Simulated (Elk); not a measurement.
# LiBr: which peaks come from the k-mesh?

LiBr (space group Fm3̄m, No. 225), a = 5.501 Å. Two runs with PBEsol in Elk differ in the mesh of k-points alone. The plot shows ε₂, with Lorentzian lines of 0.20 eV full width.

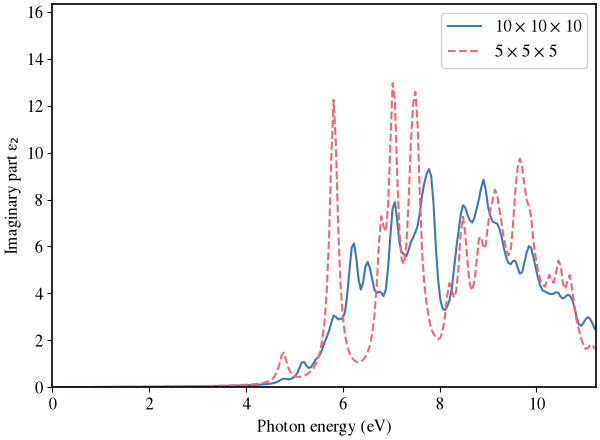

The two curves differ by up to 71 % of the tallest peak. The coarse mesh has peaks at 5.8, 7.0, 7.5 and 9.7 eV where the fine one gives less than two thirds of the height. With few points each transition shows as a line of its own, so such peaks belong largely to the sampling, not to the crystal. The finer curve still shows ripples too, so it isn't settled either. The dielectric constant ε∞ is less sensitive: 3.88 on the coarse mesh and 3.81 on the fine one.

Unless a measurement is named, the values are calculated.

Wall times in the study that this comes from, which may hold more runs than are used here (Elk, PBEsol, LAPW, LiBr, 2 atoms), all on 4 threads of Arm Neoverse V1, shared host:

| run | k-mesh | wall time |
| --- | --- | --- |
| SCF | 10×10×10 | 8.7 s |
| independent-particle spectrum | 10×10×10 | 1 s |
| SCF | 5×5×5 | 3.6 s |
| independent-particle spectrum | 5×5×5 | 0.32 s |

Each time is that of one step. Some steps read the files of earlier runs, which need not all be listed here.
